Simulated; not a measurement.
# Counting the atoms in a cell of CdAs₂

CdAs₂ in the tetragonal space group I4₁22; a = 7.773 Å and c = 4.643 Å. Cell and atoms were relaxed with PBEsol with D3(BJ) dispersion.

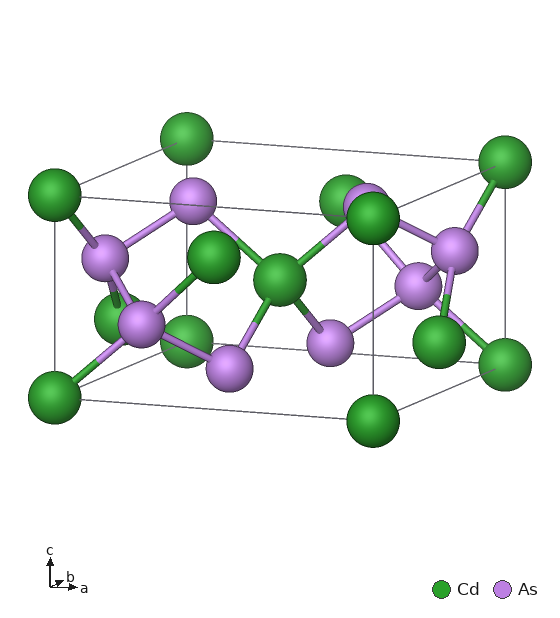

The picture shows more atoms than one cell owns: a corner is shared by eight cells, an edge by four and a face by two. That gives:

| element | place | drawn | share of each | atoms |
| --- | --- | --- | --- | --- |
| Cd | at a corner | 8 | 1/8 | 1 |
| Cd | on a face | 4 | 1/2 | 2 |
| Cd | inside | 1 | 1 | 1 |
| As | inside | 8 | 1 | 8 |

So the cell holds 4 Cd and 8 As, which is four formula units of CdAs₂.

Its volume is 280.55 Å³ and the atoms in it weigh 1049.03 u, so the density is 1049.03 × 1.6605 / 280.55 = 6.21 g/cm³.

Cost of the run (cell relaxation, PBEsol+D3(BJ), CdAs2, 6 atoms, k-mesh 8×8×8, cutoff 420 eV): 38 s of wall time on 8 threads of Arm Neoverse V1, shared host.
